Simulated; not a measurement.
# AlP: thermal expansion from first principles

AlP in the cubic space group F4̄3m, a = 5.544 Å. Computed with RPBE phonons from the program in the quasi-harmonic approximation.

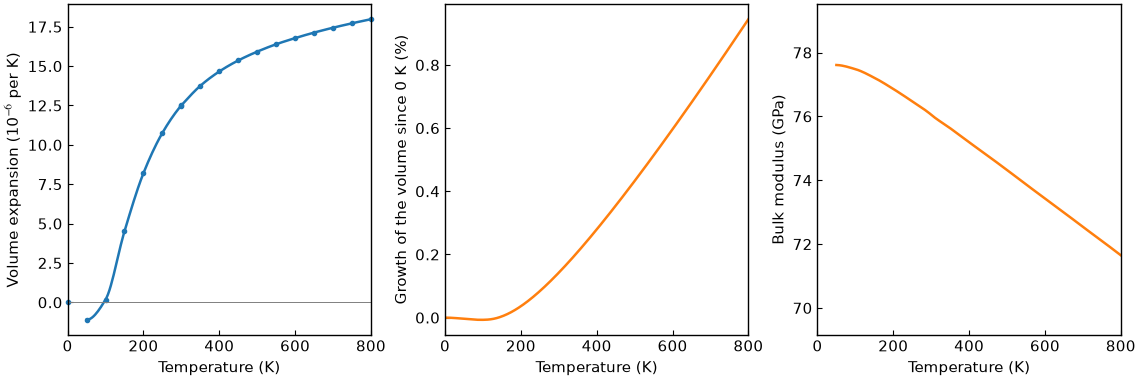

At 300 K the volume grows by 12.5 × 10⁻⁶ per kelvin, which is 4.2 × 10⁻⁶ for a length. Below about 90 K the coefficient is negative: there the crystal contracts as it warms. From 0 to 800 K the volume grows by 0.94 % in all. The bulk modulus falls from 78 GPa near 0 K to 72 GPa at 800 K. These are quasi-harmonic values: phonons at several volumes, no other anharmonic effects.

Run time: 3.7 min on 4 threads of Arm Neoverse V2, shared host (DFPT phonons and thermal expansion, RPBE, AlP, 2 atoms, k-mesh 8×8×8, cutoff 487.2 eV, q-mesh 4×4×4).
